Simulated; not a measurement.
# SnO monolayer: what Al Kα photoemission sees of the valence band

SnO monolayer; a = 3.799 Å in the plane. A PBEsol calculation by the program (a plane-wave cutoff of 420 eV and 8 × 8 × 1 k-points). Each shell's density of states is weighted with its atomic cross section and its angular factor (linearly polarised light, analyser at 0°) and broadened (Gaussian of 0.6 eV, Lorentzian of 0.05 eV). Atoms further below the surface count less.

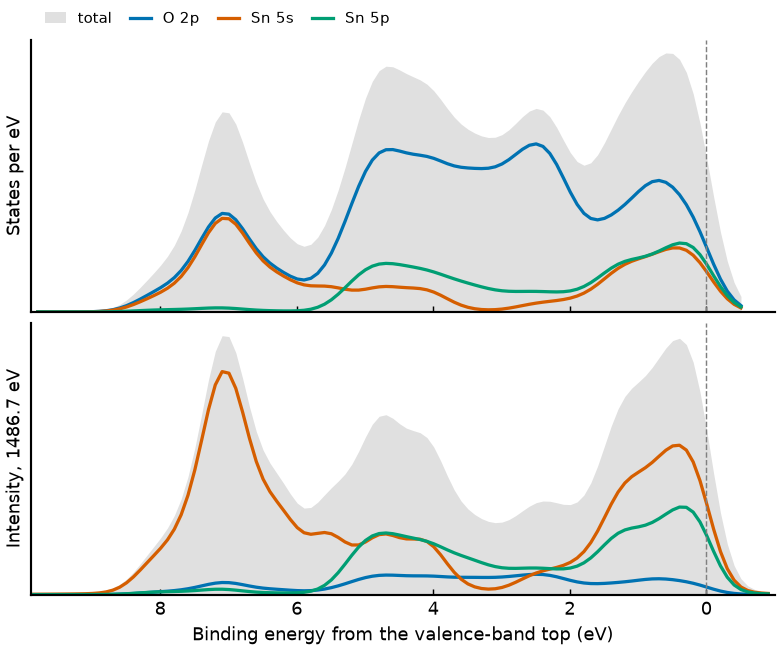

Of the filled states in the plot 62 % are O 2p, but they give 9 % of the intensity that these states yield at 1486.7 eV, since their cross section per electron is small. In the plot the spectrum peaks at 0.4 eV (Sn 5s, 58 %), 4.7 eV (a mix, Sn 5p first with 34 %) and 7.1 eV (Sn 5s, 86 %). Other strong lines lie outside the plot: O 2s at 17.1 eV and Sn 4d at 20.2 eV. Measured levels of such inner shells lie deeper. Spin–orbit coupling, left out here, splits the Sn 4d line.

Measured spectra hold satellites and a background too, and their peaks are shifted by self-energy effects.

The run (SCF, states at listed k-points and DOS, PBEsol, SnO, 4 atoms, k-mesh 8×8×1, cutoff 420 eV) took 9.3 s on 4 threads of Arm Neoverse V2, shared host.
